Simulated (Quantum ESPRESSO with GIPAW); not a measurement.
# Chemical-shift anisotropy of ¹⁵N in KCNS

KCNS (space group Ima2, No. 46). GIPAW with PBEsol, as programmed for Quantum ESPRESSO, gave the shielding tensors, after the atoms had been relaxed in the given cell. The plot shows what the N site would give in a powder that doesn't spin, from the shielding tensor alone; couplings to other nuclei are left out, and 11 ppm of broadening is added. No reference line is used, so all values count from the isotropic shift.

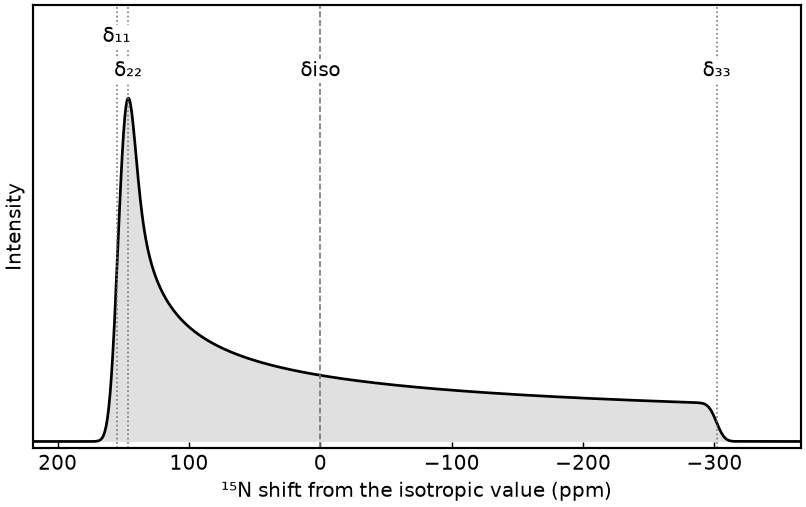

Each N atom has one C at 1.19 Å. The pattern's two ends give δ₁₁ = 155.2 ppm and δ₃₃ = −301.6 ppm, its peak δ₂₂ = 146.4 ppm. The span is 456.8 ppm. Fast spinning at the magic angle would gather all this into one line at zero, the mean of the three. The most shielded direction (δ₃₃) points along the short bond to C. NMR of KCNS has been measured on another structure (Pbcm).

Values given without a source come from calculations.

Measured cost of this study's runs, whether or not they are used above (PBEsol, KCSN, 8 atoms, k-mesh 4×4×4, cutoff 55 Ry), all on 4 MPI ranks of AMD EPYC 9R45 (Zen 5), shared host:

| program | run | wall time |
| --- | --- | --- |
| Quantum ESPRESSO's pw.x | SCF | 27 s |
| Quantum ESPRESSO's gipaw.x | NMR shieldings | 4.4 min |

Each time is that of one step. Some steps read the files of earlier runs, which need not all be listed here.

[This study's Quantum ESPRESSO runs used a patched development version (8.0dev).]
